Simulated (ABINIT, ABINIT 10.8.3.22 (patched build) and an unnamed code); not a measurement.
# Do two plane-wave codes agree on CsBH4 (F-43m)?

Wanted: a cross-check of GW on CsBH4 (F-43m) between programs and kinds of potentials.

Calculated with ABINIT 10.8.3.22 (patched build) and the unnamed code; LDA and many-body steps on it, plane waves.

### Step 1. The structure

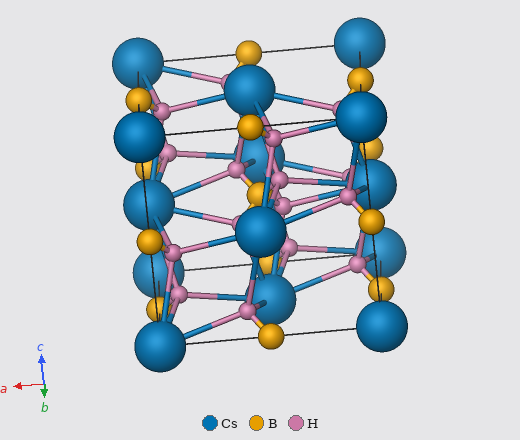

The cell as given, from a free direction (caesium blue, boron orange, hydrogen pink). This picture shows the conventional cell, with its axes. Bonds to atoms that aren't drawn are left out. Some periodic images of atoms are drawn too.

The cell and positions are those that the Materials Project relaxed with its own functionals (PBE, PBE+U or r2SCAN), kept fixed. Spin-orbit coupling is left out unless a step names it.

### Step 2. Empty states on the mesh, 2×2×2 mesh, 184 bands

This step: ABINIT 10.8.3.22 (patched build); DFT, LDA, plane waves, norm-conserving pseudopotentials.

The sums over transitions need many empty states on a uniform mesh; this step solves for them.

File run.abi:

```
acell 3*1.0 Angstrom
rprim 
  0.000000000000 3.665985860000 3.665985860000
  3.665985860000 0.000000000000 3.665985860000
  3.665985860000 3.665985860000 0.000000000000
ntypat 3
znucl 55 5 1
natom 6
typat 1 2 3 3 3 3
xred 
  0.000000000000 0.000000000000 0.000000000000
  0.500000000000 0.500000000000 0.500000000000
  0.596621622500 0.596621622500 0.596621622500
  0.210135132500 0.596621622500 0.596621622500
  0.596621622500 0.596621622500 0.210135132500
  0.596621622500 0.210135132500 0.596621622500
pp_dirpath "pseudos"
pseudos "Cs.upf, B.upf, H.upf"
ecut 34
ngkpt 2 2 2
nshiftk 1
shiftk 0 0 0
kptopt 1
chksymbreak 0
iscf -2
irdden 1
istwfk *1
nband 184
nbdbuf 16
tolwfr 1e-09
nstep 60
prtvol 0
indata_prefix "in"
outdata_prefix "out"
tmpdata_prefix "tmp"
```

On the command line:

```bash
$ abinit run.abi > log
```

Numbers of over 12 decimals in the logs are rounded to 6 here.

The log of the run:

```text
.Version 10.8.3.22 of ABINIT. v10.8.2 released Aug 2026.

 Symmetries : space group F-4 3 m (#216); Bravais cF (face-center cubic)
[... echo of the input left out ...]
== DATASET  1 ==================================================================
-   mpi_nproc: 1, omp_nthreads: -1 (-1 if OMP is not activated)

--- !DatasetInfo
iteration_state: {dtset: 1, }
dimensions: {natom: 6, nkpt: 3, mband: 184, nsppol: 1, nspinor: 1, nspden: 1, mpw: 6346, }
cutoff_energies: {ecut:  34.0, pawecutdg:  -1.0, }
[...]
2.60238    2.68598    2.70748    2.70748    2.70748    2.70832    2.70832    2.73209
   2.93248    2.93251    2.93261    2.93726    2.93730    3.00299    3.00311    3.00594
 prteigrs : prtvol=0 or 1, do not print more k-points.

== END DATASET(S) ==============================================================
================================================================================

 -outvars: echo values of variables after computation  --------
            nband         184
             nkpt           3
          spgroup         216
 [... the other variables as echoed above ...]

 Calculation completed.
```

Run time: 2 min. Hardware: 1 MPI rank of Arm Neoverse V2, shared host; peak memory 0.15 GiB.

Numbers from this step:

```
gap                                                           : 5.297 eV
k of the valence top                                          : 0.5, 0.5, 0
k of the conduction bottom                                    : 0.5, 0.5, 0
least direct gap                                              : 5.297 eV
k points computed                                             : 3
lowest point of the top converged band, above the valence top : 72.7306 eV
```

On this mesh the gap is 5.297 eV.

The density comes from a self-consistent run that is not shown.

### Step 3. Screening, 2×2×2 mesh, 73 bands, screening to 114.3 eV

The RPA dielectric matrix is built and inverted for each q.

This step: RPA screening on LDA, plane waves, norm-conserving pseudopotentials.

Edit run.abi of step 2 so:

```diff
@@ -24,10 +24,11 @@
 chksymbreak 0
-iscf -2
-irdden 1
 istwfk *1
-nband 184
-nbdbuf 16
-tolwfr 1e-09
-nstep 60
-prtvol 0
+occopt 1
+irdwfk 1
+optdriver 3
+nband 73
+ecuteps 4.2
+inclvkb 2
+awtr 1
+symchi 1
 indata_prefix "in"
```

On the command line:

```bash
$ abinit run.abi > log
```

The log of the run:

```text
.Version 10.8.3.22 of ABINIT. v10.8.2 released Aug 2026.

 Symmetries : space group F-4 3 m (#216); Bravais cF (face-center cubic)
[... echo of the input left out ...]
== DATASET  1 ==================================================================
-   mpi_nproc: 1, omp_nthreads: -1 (-1 if OMP is not activated)

--- !DatasetInfo
iteration_state: {dtset: 1, }
dimensions: {natom: 6, nkpt: 3, mband: 73, nsppol: 1, nspinor: 1, nspden: 1, mpw: 6346, }
cutoff_energies: {ecut:  34.0, pawecutdg:  -1.0, }
electrons: {nelect:   1.60000000E+01, charge:   0.00000000E+00, occopt:   1.00000000E+00, tsmear:   1.00000000E-02, }

 SCREENING: Calculation of the susceptibility and dielectric matrices

 Based on a program developped by R.W. Godby, V. Olevano, G. Onida, and L. Reining.
 Incorporated in ABINIT by V. Olevano, G.-M. Rignanese, and M. Torrent.
.Using double precision arithmetic ; gwpc =  8

[... cell and pseudopotentials left out ...]
--------------------------------------------------------------------------------

 ==== K-mesh for the wavefunctions ====
 Number of points in the irreducible wedge :     3
[... list of points left out ...]
 Together with 24 symmetry operations and time-reversal symmetry
 yields     8 points in the full Brillouin Zone.

 ==== Q-mesh for the screening function ====
 Number of points in the irreducible wedge :     3
[... list of points left out ...]
 Together with 24 symmetry operations and time-reversal symmetry
 yields     8 points in the full Brillouin Zone.

 setmesh: FFT mesh size selected  =    36x   36x   36
          total number of points  =        46656

 vcoul_init : cutoff-mode = AUXILIARY_FUNCTION
 q-points for optical limit:   1
     1)      0.000010    0.000020    0.000030

- screening: taking advantage of time-reversal symmetry
- Maximum band index for partially occupied states nbvw = 8
- Remaining bands to be divided among processors   nbcw = 65
- Number of bands treated by each node ~65

 Number of electrons calculated from density =   16.0000; Expected =   16.0000
 average of density, n =  0.024061
 r_s =    2.1488
 omega_plasma =   14.9629 [eV]

 calculating chi0 at frequencies [eV] :
  1    0.000000E+00    0.000000E+00
  2    0.000000E+00    1.496291E+01

--------------------------------------------------------------------------------
  q-point number  1        q = ( 0.000000, 0.000000, 0.000000) [r.l.u.]
--------------------------------------------------------------------------------
[... chi0 elements left out ...]
 For q-point:  0.000010 0.000020 0.000030
  dielectric constant =   2.3483
  dielectric constant without local fields =   2.7419

  Average fulfillment of the sum rule on Im[epsilon] for q-point    1 :     71.58  [%]
[... wings left out ...]
  q-point number  2        q = ( 0.500000, 0.000000, 0.000000) [r.l.u.]
--------------------------------------------------------------------------------
[... chi0 elements left out ...]
  Average fulfillment of the sum rule on Im[epsilon] for q-point    2 :     81.67  [%]

 [... 1 further q-points ...]
```

Run time: 9.8 s. Hardware: 1 MPI rank; peak memory 0.32 GiB.

Numbers from this step:

| Quantity | Value |
| --- | --- |
| ε∞ with local fields, on this mesh, along the program's q direction | 2.348 |
| the same without local fields | 2.742 |
| plasma frequency | 14.96 eV |
| plane waves in the screening matrix | 283 |

Local fields lower ε∞ by 14 %. On a Γ-centred mesh this coarse the value itself is usually too large, while a short band sum pulls it down.

### Step 4. ABINIT, norm-conserving, Godby-Needs plasmon pole

The self-energy is evaluated for the states that the input lists, and the levels follow from it, in one-shot runs by the linearised quasiparticle equation.

This step: G0W0 on LDA, plane waves, norm-conserving pseudopotentials.

Edit run.abi of step 3 so:

```diff
@@ -27,8 +27,17 @@
 irdwfk 1
-optdriver 3
+optdriver 4
 nband 73
+gwcalctyp 0
+ecutsigx 34
+symsigma 1
+nkptgw 2
+kptgw 
+  0.5000000000 0.5000000000 0.0000000000
+  0.0000000000 0.0000000000 0.0000000000
+bdgw 
+  7 10
+  6 12
 ecuteps 4.2
-inclvkb 2
-awtr 1
-symchi 1
+irdscr 1
+ppmodel 1
 indata_prefix "in"
```

On the command line:

```bash
$ abinit run.abi > log
```

The log of the run:

```text
.Version 10.8.3.22 of ABINIT. v10.8.2 released Aug 2026.

 Symmetries : space group F-4 3 m (#216); Bravais cF (face-center cubic)
[... echo of the input left out ...]
== DATASET  1 ==================================================================
-   mpi_nproc: 1, omp_nthreads: -1 (-1 if OMP is not activated)

--- !DatasetInfo
iteration_state: {dtset: 1, }
dimensions: {natom: 6, nkpt: 3, mband: 73, nsppol: 1, nspinor: 1, nspden: 1, mpw: 6346, }
cutoff_energies: {ecut:  34.0, pawecutdg:  -1.0, }
electrons: {nelect:   1.60000000E+01, charge:   0.00000000E+00, occopt:   1.00000000E+00, tsmear:   1.00000000E-02, }

 SIGMA: Calculation of the GW corrections

 Based on a program developped by R.W. Godby, V. Olevano, G. Onida, and L. Reining.
 Incorporated in ABINIT by V. Olevano, G.-M. Rignanese, and M. Torrent.
.Using double precision arithmetic ; gwpc =  8

[... cell and pseudopotentials left out ...]
--------------------------------------------------------------------------------

 ==== K-mesh for the wavefunctions ====
 Number of points in the irreducible wedge :     3
[... list of points left out ...]
 Together with 24 symmetry operations and time-reversal symmetry
 yields     8 points in the full Brillouin Zone.

 ==== Q-mesh for screening function ====
 Number of points in the irreducible wedge :     3
[... list of points left out ...]
 Together with 24 symmetry operations and time-reversal symmetry
 yields     8 points in the full Brillouin Zone.

 vcoul_init : cutoff-mode = AUXILIARY_FUNCTION
 q-points for optical limit:   1
     1)      0.000010    0.000020    0.000030
 setmesh: FFT mesh size selected  =    54x   54x   54
          total number of points  =       157464

 Number of electrons calculated from density =   16.0000; Expected =   16.0000
 average of density, n =  0.024061
 r_s =    2.1488
 omega_plasma =   14.9629 [eV]

 === KS Band Gaps ===
  >>>> For spin  1
   Minimum direct gap =   5.2971 [eV], located at k-point      :   0.5000  0.5000  0.0000
   Fundamental gap    =   5.2971 [eV], Top of valence bands at :   0.5000  0.5000  0.0000
                                       Bottom of conduction at :   0.5000  0.5000  0.0000
 SIGMA fundamental parameters:
 PLASMON POLE MODEL  1
 number of plane-waves for SigmaX                 6231
 number of plane-waves for SigmaC and W            283
 number of plane-waves for wavefunctions          6231
 number of bands                                    73
 number of independent spin polarizations            1
 number of spinorial components                      1
 number of k-points in IBZ                           3
 number of q-points in IBZ                           3
 number of symmetry operations                      24
 number of k-points in BZ                            8
 number of q-points in BZ                            8
 number of frequencies for dSigma/dE                 9
 frequency step for dSigma/dE [eV]                0.25
 number of omega for Sigma on real axis              0
 max omega for Sigma on real axis  [eV]           0.00
 zcut for avoiding poles [eV]                     0.10

 EPSILON^-1 parameters (SCR file):
 dimension of the eps^-1 matrix on file            283
 dimension of the eps^-1 matrix used               283
 number of plane-waves for wavefunctions          6231
 number of bands                                    73
 number of q-points in IBZ                           3
 number of frequencies                               2
 number of real frequencies                          1
 number of imag frequencies                          1

 matrix elements of self-energy operator (all in [eV])

 Perturbative Calculation

--- !SelfEnergy_ee
iteration_state: {dtset: 1, }
kpoint     : [   0.500,    0.500,    0.000, ]
spin       : 1
KS_gap     :    5.297
QP_gap     :    7.998
Delta_QP_KS:    2.700
data: !SigmaeeData |
     Band     E0 <VxcDFT>   SigX SigC(E0)      Z dSigC/dE  Sig(E)    E-E0       E
        7  -1.916 -12.132 -15.856   2.153   0.810  -0.234 -13.405  -1.273  -3.190
        8  -1.916 -12.132 -15.856   2.153   0.810  -0.234 -13.405  -1.273  -3.190
        9   3.381  -6.841  -2.774  -2.426   0.870  -0.150  -5.414   1.427   4.808
       10   5.981  -7.806  -3.071  -2.757   0.861  -0.162  -6.104   1.702   7.683

--- !SelfEnergy_ee
iteration_state: {dtset: 1, }
kpoint     : [   0.000,    0.000,    0.000, ]
spin       : 1
KS_gap     :    5.702
QP_gap     :    8.466
Delta_QP_KS:    2.764
data: !SigmaeeData |
     Band     E0 <VxcDFT>   SigX SigC(E0)      Z dSigC/dE  Sig(E)    E-E0       E
        6  -1.942 -12.060 -15.855   2.199   0.809  -0.236 -13.351  -1.291  -3.233
        7  -1.942 -12.060 -15.855   2.199   0.809  -0.236 -13.351  -1.291  -3.233
        8  -1.942 -12.060 -15.855   2.199   0.809  -0.236 -13.351  -1.291  -3.233
        9   3.759  -7.386  -3.113  -2.564   0.862  -0.160  -5.913   1.473   5.232
       10   4.778  -7.622  -3.174  -2.542   0.864  -0.157  -5.974   1.648   6.426
       11   4.778  -7.622  -3.174  -2.542   0.864  -0.157  -5.974   1.648   6.426
       12   4.778  -7.622  -3.174  -2.542   0.864  -0.157  -5.974   1.648   6.426

== END DATASET(S) ==============================================================
================================================================================

 -outvars: echo values of variables after computation  --------
           etotal      0.0000000000E+00
            nband          73
             nkpt           3
          spgroup         216
 [... the other variables as echoed above ...]

 Calculation completed.
```

Run time: 12 s. Hardware: 1 MPI rank; peak memory 0.28 GiB.

Numbers from this step:

* G0W0 gap on the points computed: 7.998 eV
* starting gap on the mesh: 5.297 eV
* k of the valence top: 0.5, 0.5, 0
* k of the conduction bottom: 0.5, 0.5, 0
* Z at the valence top: 0.81
* Z at the conduction bottom: 0.87
* least direct G0W0 gap on the computed points: 7.998 eV

The gap on the mesh goes from 5.30 eV to 8.00 eV, a correction of +2.70 eV.

### Step 5. Screening, 2×2×2 mesh, 73 bands, screening to 114.3 eV

This step: RPA screening on LDA, plane waves, norm-conserving pseudopotentials.

Edit run.abi of step 4 so:

```diff
@@ -27,17 +27,14 @@
 irdwfk 1
-optdriver 4
+optdriver 3
 nband 73
-gwcalctyp 0
-ecutsigx 34
-symsigma 1
-nkptgw 2
-kptgw 
-  0.5000000000 0.5000000000 0.0000000000
-  0.0000000000 0.0000000000 0.0000000000
-bdgw 
-  7 10
-  6 12
 ecuteps 4.2
-irdscr 1
-ppmodel 1
+inclvkb 2
+awtr 1
+symchi 1
+gwcalctyp 2
+nfreqre 16
+freqremax 40 eV
+nfreqim 8
+spmeth 1
+nomegasf 120
 indata_prefix "in"
```

On the command line:

```bash
$ abinit run.abi > log
```

The log of the run:

```text
.Version 10.8.3.22 of ABINIT. v10.8.2 released Aug 2026.

 Symmetries : space group F-4 3 m (#216); Bravais cF (face-center cubic)
[... echo of the input left out ...]
== DATASET  1 ==================================================================
-   mpi_nproc: 1, omp_nthreads: -1 (-1 if OMP is not activated)

--- !DatasetInfo
iteration_state: {dtset: 1, }
dimensions: {natom: 6, nkpt: 3, mband: 73, nsppol: 1, nspinor: 1, nspden: 1, mpw: 6346, }
cutoff_energies: {ecut:  34.0, pawecutdg:  -1.0, }
electrons: {nelect:   1.60000000E+01, charge:   0.00000000E+00, occopt:   1.00000000E+00, tsmear:   1.00000000E-02, }

 SCREENING: Calculation of the susceptibility and dielectric matrices

 Based on a program developped by R.W. Godby, V. Olevano, G. Onida, and L. Reining.
 Incorporated in ABINIT by V. Olevano, G.-M. Rignanese, and M. Torrent.
.Using double precision arithmetic ; gwpc =  8

[... cell and pseudopotentials left out ...]
--------------------------------------------------------------------------------

 ==== K-mesh for the wavefunctions ====
 Number of points in the irreducible wedge :     3
[... list of points left out ...]
 Together with 24 symmetry operations and time-reversal symmetry
 yields     8 points in the full Brillouin Zone.

 ==== Q-mesh for the screening function ====
 Number of points in the irreducible wedge :     3
[... list of points left out ...]
 Together with 24 symmetry operations and time-reversal symmetry
 yields     8 points in the full Brillouin Zone.

 setmesh: FFT mesh size selected  =    36x   36x   36
          total number of points  =        46656

 vcoul_init : cutoff-mode = AUXILIARY_FUNCTION
 q-points for optical limit:   1
     1)      0.000010    0.000020    0.000030

- screening: taking advantage of time-reversal symmetry
- Maximum band index for partially occupied states nbvw = 8
- Remaining bands to be divided among processors   nbcw = 65
- Number of bands treated by each node ~65

 Number of electrons calculated from density =   16.0000; Expected =   16.0000
 average of density, n =  0.024061
 r_s =    2.1488
 omega_plasma =   14.9629 [eV]

 calculating chi0 at frequencies [eV] :
  1    0.000000E+00    0.000000E+00
  2    2.666667E+00    0.000000E+00
  3    5.333333E+00    0.000000E+00
[...]
23    0.000000E+00    3.810793E+01
 24    0.000000E+00    5.365638E+01

--------------------------------------------------------------------------------
  q-point number  1        q = ( 0.000000, 0.000000, 0.000000) [r.l.u.]
--------------------------------------------------------------------------------
[... chi0 elements left out ...]
  [... further frequencies ...]

 No. of calculated frequencies >  15, stop printing
 For q-point:  0.000010 0.000020 0.000030
  dielectric constant =   2.3494
  dielectric constant without local fields =   2.7434

  Average fulfillment of the sum rule on Im[epsilon] for q-point    1 :     71.58  [%]
[... wings left out ...]
  q-point number  2        q = ( 0.500000, 0.000000, 0.000000) [r.l.u.]
--------------------------------------------------------------------------------
[... chi0 elements left out ...]
  [... further frequencies ...]

 No. of calculated frequencies >  15, stop printing
  Average fulfillment of the sum rule on Im[epsilon] for q-point    2 :     81.67  [%]

 [... 1 further q-points ...]
```

Elapsed: 13 s, on 1 MPI rank; peak memory 0.48 GiB.

Numbers from this step:

```
ε∞ with local fields, on this mesh, along the program's q direction : 2.349
the same without local fields                                       : 2.743
plasma frequency                                                    : 14.96 eV
plane waves in the screening matrix                                 : 283
```

(Part 1 of 2 ends here.)

[Paths, hosts, dates, memory and timing lines, banners, echoed tables and standing remarks are left out of the program output.]

[Logs are printed without paths, hosts, clocks, repeated set-up lines and the standing remarks that a program may print on its own settings, such as how far it seeks lower states.]

[Runs of the session that timed out or met a known fault of the program may be left out.]

[Hosts, paths, dates, database ids (printed as entryN), source tags and the programs' standing remarks are cut or masked in the printed files.]

[G0W0 gaps are taken among the corrected bands and points alone; a level outside them can change the order at an edge.]

[Where the unnamed code stands beside ABINIT at settings called matched, ABINIT's density can come from a denser mesh and the files from another edition; pairs whose starting gaps differed by over 0.03 eV were left out, so agreement reads better than it is.]
